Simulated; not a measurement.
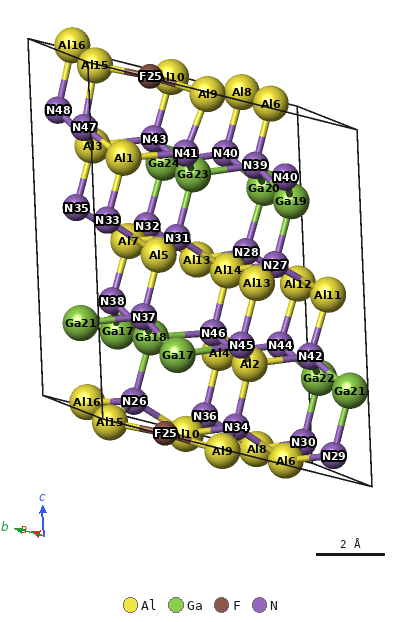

The structure as given in the input (ball-and-stick view of the cell of the calculation, seen at an oblique angle; atoms are numbered from 1 in the order of the input). An atom can appear more than once, as a periodic image.

Single-point calculation, with input and output: Al16Ga8N23F (part 1 of 2)

- system: Al16Ga8N23F (defect cell, 48 atoms in the cell)
- method: DFT PBE, scalar-relativistic, plane waves, PAW, spin-polarised

The structure derives from a Materials Project entry. Figures and captions count atoms from 1; the log counts them from 0 in places.

Input file
```yaml
crystal:
  lattice:
    - [1.0e-06, -6.264317, -1.0e-06]
    - [-3.843322, -1.566079, -7.167839]
    - [7.635524, -1.566079, -7.167839]
  atoms:
    - { symbol: Al, position: [0.1023716425, 0.8580974099, 0.7521693365] }
    - { symbol: Al, position: [0.3381385121, 0.3651000355, 0.2519527417] }
    - { symbol: Al, position: [0.6057080199, 0.8617942749, 0.752350178] }
    - { symbol: Al, position: [0.8435054863, 0.3659366062, 0.2501412849] }
    - { symbol: Al, position: [0.185619467, 0.7231091614, 0.5005144213] }
    - { symbol: Al, position: [0.4484191014, 0.2209092209, 0.0018072605] }
    - { symbol: Al, position: [0.6847017863, 0.7248732335, 0.505678556] }
    - { symbol: Al, position: [0.942000347, 0.2192050691, 0.001907087] }
    - { symbol: Al, position: [0.1241445423, 0.5282472254, -0.0081740023] }
    - { symbol: Al, position: [0.6104818577, 0.5551450851, 0.0024484515] }
    - { symbol: Al, position: [0.3578779116, 0.0556229706, 0.5038101014] }
    - { symbol: Al, position: [0.8604215974, 0.0565288966, 0.5017559096] }
    - { symbol: Al, position: [0.0228492919, 0.3946039621, 0.4942322586] }
    - { symbol: Al, position: [0.5260678818, 0.3904375973, 0.4971105202] }
    - { symbol: Al, position: [0.3119080156, 0.904459873, 0.9881860552] }
    - { symbol: Al, position: [0.7838897608, 0.8825742025, 1.0178915057] }
    - { symbol: Ga, position: [-0.0199582004, 0.7136759533, 0.2352466953] }
    - { symbol: Ga, position: [0.4986849911, 0.6968541038, 0.253749779] }
    - { symbol: Ga, position: [0.263437368, 0.1996097109, 0.7449571628] }
    - { symbol: Ga, position: [0.7668814122, 0.1877177655, 0.7515359645] }
    - { symbol: Ga, position: [0.1739090443, 0.0291557791, 0.2519469569] }
    - { symbol: Ga, position: [0.6699997588, 0.0338055767, 0.2545197068] }
    - { symbol: Ga, position: [0.4312708744, 0.5273434244, 0.7472830962] }
    - { symbol: Ga, position: [0.9239731153, 0.5274615429, 0.7470748126] }
    - { symbol: F, position: [0.1760850302, 0.7294457471, -9.78017e-05] }
    - { symbol: "N", position: [0.5505835464, 0.7588227416, 0.0593465196] }
    - { symbol: "N", position: [0.2914641608, 0.2645116589, 0.5529844612] }
    - { symbol: "N", position: [0.7941008626, 0.2604054542, 0.5569526139] }
    - { symbol: "N", position: [0.2136879858, 0.0923262139, 0.0558431204] }
    - { symbol: "N", position: [0.7102994588, 0.09434136, 0.0599562775] }
    - { symbol: "N", position: [0.4562957786, 0.5919895636, 0.5558902976] }
    - { symbol: "N", position: [0.9545929652, 0.5931676399, 0.5558896621] }
    - { symbol: "N", position: [0.1265306181, 0.9237282365, 0.5635403268] }
    - { symbol: "N", position: [0.3839292237, 0.4171751421, 0.0629176408] }
    - { symbol: "N", position: [0.6287270894, 0.9271943286, 0.5650029733] }
    - { symbol: "N", position: [0.8797313425, 0.4230182637, 0.0604030437] }
    - { symbol: "N", position: [0.2056614453, 0.7855513731, 0.3140355832] }
    - { symbol: "N", position: [0.6962322423, 0.7923369648, 0.3247276566] }
    - { symbol: "N", position: [0.4768736531, 0.2822931646, 0.8156527322] }
    - { symbol: "N", position: [0.9739632061, 0.2830627541, 0.8160915757] }
    - { symbol: "N", position: [0.138580748, 0.6168119032, 0.8086650023] }
    - { symbol: "N", position: [0.379469989, 0.1274336915, 0.3165108462] }
    - { symbol: "N", position: [0.6364599138, 0.6232841483, 0.815046187] }
    - { symbol: "N", position: [0.8852580499, 0.1273855529, 0.3144011252] }
    - { symbol: "N", position: [0.0522786532, 0.4570192119, 0.306854514] }
    - { symbol: "N", position: [0.5556987499, 0.4494266889, 0.3093178144] }
    - { symbol: "N", position: [0.3183172599, 0.9540987091, 0.8047207883] }
    - { symbol: "N", position: [0.8203517518, 0.9385335491, 0.8229967152] }
magnetization:
  spin_polarized: true
basis:
  ecutwfc: 420
  fft_grid_basis: typed
kpoints:
  mp_grid: { grid: [2, 2, 1] }
hamiltonian:
  xc: pbe
  pseudopotentials: { kind: paw }
scf:
  occupations: { method: gaussian, width: 0.05 }
  n_extra_bands: 18
output:
  forces: true
  stress: false
  eigenvalues: true
  bader: false
  write_density: false
  volumetric_format: npy
  populations: true
  band_densities: [{ e_range: [-1.52, -0.91] }, { e_range: [0.91, 1.52] }]
  dos:
    e_range: [-30, 8]
    de: 0.02
    method: { smearing: { sigma: 0.03, scheme: gaussian } }
    projected: { site_lists: { Al: [Al], F: [F], Ga: [Ga], "N": ["N"] } }
checkpoint:
  read: start.run
  write: ck
  compress: false
  write_wavefunctions: false
  write_every: 100000
```

Run as:
```bash
dft run input.yaml --threads 4 --pin off --max-ram 10240MiB --backend cpu --events-out ev --progress --plain --runs-dir out
```

What the program printed
```
Warning: checkpoint.read: spin seed differs: saved 1b359d0d5c73…, current 083a080d8c0e…; the loaded state replaces the seed-built initial guess (but the starting_ns of a DFT+U solve that opens without the state's occupation matrices), so the run may converge into the producing seed's basin, or, where the symmetry group that follows from this deck's starting moments and starting_ns does not hold the saved magnetisation, lose that magnetisation at its first build. Where atoms have moved since the state was saved, this difference can also decide whether moments are moved with them. A self-consistent run of this deck without the state starts from its starting moments and, under a DFT+U term, its starting_ns
scf.n_extra_bands = 18 over 137 filled bands (N_el = 274.0): the run solves 155 bands
Engine: dft, x86_64-unknown-linux-gnu
Pseudopotentials: kind: paw
Pseudopotential: Al, paw, valence charge 3, recommended cutoff 420 eV (normal), Al.paw
Pseudopotential: Ga, paw, valence charge 13, recommended cutoff 420 eV (normal), Ga.paw
Pseudopotential: F, paw, valence charge 7, recommended cutoff 420 eV (normal), F.paw
Pseudopotential: N, paw, valence charge 5, recommended cutoff 420 eV (normal), N.paw
Functional definition: PBE
  parameter kappa = 0.804
  parameter beta = 0.06672455060314922
  exchange = pbe_x(kappa = kappa, mu = beta*pi^2/3)
  correlation = pbe_c(beta = beta)
Crystal: 48 atoms, lattice volume = 515.419 Å³
Basis set: ecut = 420 eV, 10085 PW (Γ), exchange–correlation on 90×120×144 points (8 copies of the dense FFT grid, shifted against one another)
Bands: 155, of which v1, the nominal top of the filled ones, is band 137 counted from 1 (136 counted from 0)
Symmetry: 1 space group operations
Space group: P1 (ITA 1), of the structure as read, at distance tolerance 8.0e-5 Å
k-points: 4
Non-local potential: Al, projectors of the file, l = 0: 2, l = 1: 2, l = 2: 1
Non-local potential: Ga, projectors of the file, l = 0: 2, l = 1: 2, l = 2: 3, l = 3: 1
Non-local potential: F, projectors of the file, l = 0: 2, l = 1: 2, l = 2: 1
Non-local potential: N, projectors of the file, l = 0: 2, l = 1: 2, l = 2: 1
PAW form: soft (Blöchl's): semilocal exchange-correlation on the pseudo side does not see the compensation charge
PAW one-centre angular grid: Al, 110 points (default); XC on 64 Gauss nodes
PAW one-centre angular grid: Ga, 590 points (default); XC on 64 Gauss nodes
PAW one-centre angular grid: F, 110 points (default); XC on 64 Gauss nodes
PAW one-centre angular grid: N, 110 points (default); XC on 64 Gauss nodes
Initial density: read from a saved state, or passed on in memory by an earlier SCF of this step, an earlier step, the calling program or the single point that the run made first
Stability of the state it starts from, as read at its close in the collinear treatment: not read negative (Ritz values of 1 − χ₀K, real part plus size of imaginary part, from 0.94 to 0.99, by its mixing steps under no symmetry); its run was given moments
Initial wavefunctions: pseudopotential atomic-orbital guess
Functional: x = pbe(κ = 0.804, μ = 0.2195149727645171), c = pbe(β = 0.06672455060314922)
iter 1 solved again at ethr=4.48e-8 eV; its pass at ethr=3.10e-3 eV (dr2=1.23e-4 eV) is discarded
SCF iter   1: F=—  HF=-48551.191787 eV  |F-HF|=—  |Δ(HF+E_count)|=         —  Δρ=1.05e-6 (↑9.63e-7 ↓1.05e-6)  dr2=1.90e-8  dr2_m=1.05e-10  M=0.000 μB ∫|m|=0.000 μB  β_m=0.30  ethr=4.48e-8  ⟨swp⟩=4.0  Hψ=8794  notcnv=0
eigensolver tolerance schedule: the retry pair's looser diagonalisation over-reported the residual by 6447.14 of it (diagonalisation noise at 0.10 of the residual, at the tolerance the schedule requests for it); recorded, not acted on — ethr = c·dr2/N_el stays at c = 1.0e-1
preconditioner: auto → Resta (q_TF=auto, 2.456 Å⁻¹)  ε∞=5.1  [insulator: Δε(μ)=1.834 eV  Ē_g=13.390 eV  σ=0.050 eV  W_gap=1.00  n_scr=132 (ndim 8)  ℏωp=27.1 eV  f_vac=0.000  D(μ)=0.00/eV (n_scr^D=0)  ε∞_Penn≈5.1]
spin=Collinear: Resta preconditioning applied to the charge; magnetization (m = ρ↑ − ρ↓) channel mixes plain (no charge-response kernel on spin).
SCF iter   2: F=—  HF=-48551.191988 eV  |F-HF|=—  |Δ(HF+E_count)|=   2.01e-4  Δρ=4.92e-7 (↑4.21e-7 ↓4.92e-7)  dr2=4.10e-9  dr2_m=6.39e-11  M=0.000 μB ∫|m|=0.000 μB  β_m=0.39  ethr=6.94e-12  ⟨swp⟩=7.2  Hψ=4808  notcnv=0
SCF iter   3: F=-48551.191988 eV  HF=-48551.191988 eV  |F-HF|=5.68e-10  |Δ(HF+E_count)|=  1.46e-11  Δρ=1.93e-7 (↑1.83e-7 ↓1.93e-7)  dr2=7.95e-10  dr2_m=2.35e-11  M=0.000 μB ∫|m|=0.000 μB  ethr=1.49e-12  ⟨swp⟩=1.0  Hψ=3564  notcnv=0
SCF 1 converged in 3 iterations: F = -48551.191988 eV  dr2 = 7.95e-10
  greatest PAW one-centre occupation: 0.995 electrons in one spin orbital (limit 2), on the Ga atom at site 21 (counted from 0), in its partial waves of l = 2
SCF converged after 3 iterations
Magnetization: 0.0000 μB (137.0000 up, 137.0000 down)
Absolute magnetization: 0.0000 μB (∫|ρ↑−ρ↓|, with the PAW one-centre terms)
Spin contamination: 0.0000 ħ² per cell (⟨S²⟩ above its minimum at these occupations)
Per-site moments (μB) at R_I (Å): [(1.4814843506815053e-9, 0.779333280587062), (2.65297029572176e-9, 0.7736569766790649), (7.478774464098351e-9, 0.7763409474120196), (5.02894602634029e-9, 0.7715571036729999), (-3.2167351130009063e-9, 0.7786933161451096), (6.358468282338652e-9, 0.7670053134684204), (1.2266319791570976e-9, 0.7567466176881423), (-1.6017895335759366e-9, 0.7720390893119569), (-7.090006161225691e-8, 0.7359489827908583), (8.048604022722658e-10, 0.7823285023236496), (-1.7978177306322698e-10, 0.7824660956803372), (-1.7841270845944216e-10, 0.780448282536415), (-2.9512960317862298e-9, 0.7788422741117704), (-3.5998456450475446e-11, 0.7800102617201305), (-6.836667817254362e-8, 0.7350552686672901), (9.821708927522504e-8, 0.7722453071360863), (-1.7576451211824883e-7, 0.8137337078182728), (1.1929760693064496e-9, 0.7933341401205917), (-4.436651957696408e-9, 0.797222299579483), (-4.704156854316705e-10, 0.7961181610164283), (-8.405733470519887e-10, 0.7922914770295943), (-2.0245787443696348e-9, 0.7893047291105316), (-3.7114920558299224e-9, 0.7973069580785328), (-3.269786693958698e-9, 0.7918956868832551), (-4.7512604955446677e-7, 0.7350552686672901), (4.7618568722582486e-7, 0.7608397538920529), (9.030010721389354e-9, 0.7800102617201305), (1.6736538866216207e-8, 0.780448282536415), (2.063996618288597e-7, 0.7654129963255805), (3.060488843085999e-7, 0.7670053134684204), (1.4136975861243672e-8, 0.7810365989242641), (1.3652587177305776e-8, 0.7788422741117704), (7.627418841791997e-9, 0.78651556031409), (2.4923392944852107e-7, 0.7685058689762478), (-3.6338026997476473e-8, 0.7821032567194717), (2.1656447926201092e-7, 0.7665810798670646), (-3.187258620753263e-8, 0.7786933161451096), (-2.149650001822132e-7, 0.7567466176881423), (1.8156568391875544e-8, 0.7768582968781085), (1.959294035115041e-8, 0.7754460565893908), (2.0990926611837726e-7, 0.7702714452989848), (2.4674781751472626e-8, 0.7736569766790649), (2.0273976781649732e-8, 0.7763409474120196), (1.674797185383839e-8, 0.7763197328438936), (-1.2096962757198452e-7, 0.7715571036729999), (2.2790623472948457e-8, 0.7778610874750502), (2.2583631263916837e-7, 0.7697466453756656), (7.914059869960864e-8, 0.779333280587062)]
Free energy (F): -48551.191988 eV
Harris-Foulkes:  -48551.191988 eV  (|F-HF|=5.68e-10)
Internal energy: -48551.191988 eV  (E = F + TS)
E sigma→0 (E₀):  -48551.191988 eV
Fermi energy:    10.745835 eV
--- Per-component energies (eV) ---
  E_band       = 100.145683
  E_kinetic    = 4614.427449
  E_local      = -23769.455730  (includes V_loc(G=0)·N_el)
  E_nonlocal   = 4710.018924
  E_hartree    = 10644.985147
  E_xc         = -2682.465622
  E_vxc        = -2830.391289  (∫ρ·V_xc dr)
  E_paw        = -26556.893180  (= ΣΔE_a)
  E_vpaw       = -3914.427273  (= ΣTr[D̂ρ^β])
  E_aug_tail   = 0.003697  (compensation charges beyond the density's cutoff)
  E_ewald      = -15511.812672
  E_smearing   = -0.000000  (= −TS)
  E_closure    = 0.000000  (closes the sum)
  Σ components = -48551.191988   (vs F -48551.191988, Δ=0.00e0)
```

Timing: the run behind this (48 atoms in its input, 3 SCF iterations) took 7.4 s (wall time) on 4 threads of Intel Xeon 6975P-C (Granite Rapids), with a peak memory of 2.1 GiB. The host was shared, so the time is rough. The program was a development build.
